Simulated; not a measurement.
# Resistivity of Y from phonon scattering

Y, hexagonal, space group P6₃/mmc (No. 194), with a = 3.658 Å and c = 5.668 Å. Computed with PBE: phonons by linear response on 6 × 6 × 3 wavevectors and couplings interpolated to a 36 × 36 × 20 mesh, at the computed lattice constants.

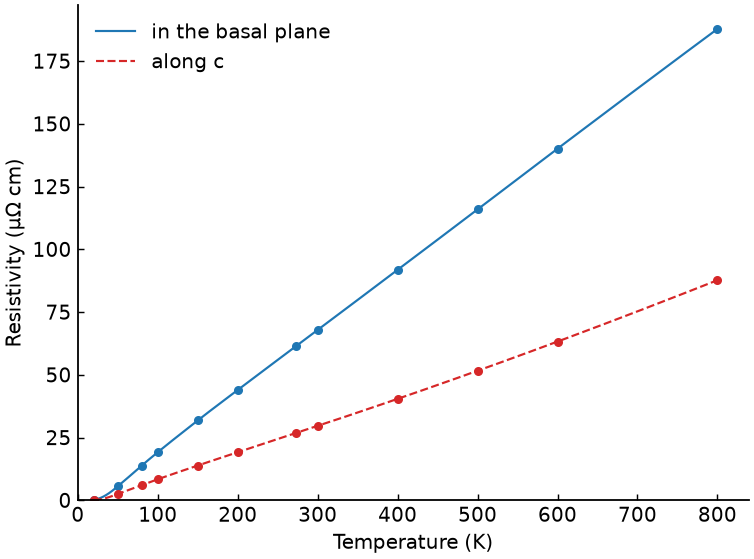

At 300 K scattering by phonons gives 67.9 μΩ cm in the basal plane and 29.6 μΩ cm along c. Above room temperature the resistivity in the basal plane rises as T to the power 1.04, in proportion to T, as the number of phonons does. Between 20 and 50 K the resistivity rises as T to the power 3.5: fewer phonons are excited, and those that are scatter electrons through small angles. Impurities, defects and surfaces, which add to the resistivity of a real sample, are left out.

Measured cost: 4.4 min on 1 × NVIDIA GB200 (shared by up to 2 runs) with 16 threads of Arm Neoverse V2, shared host (DFPT phonons and electron-phonon coupling, PBE, Y, 2 atoms, k-mesh 18×18×9, cutoff 420 eV, q-mesh 6×6×3, dense mesh 36×36×20).
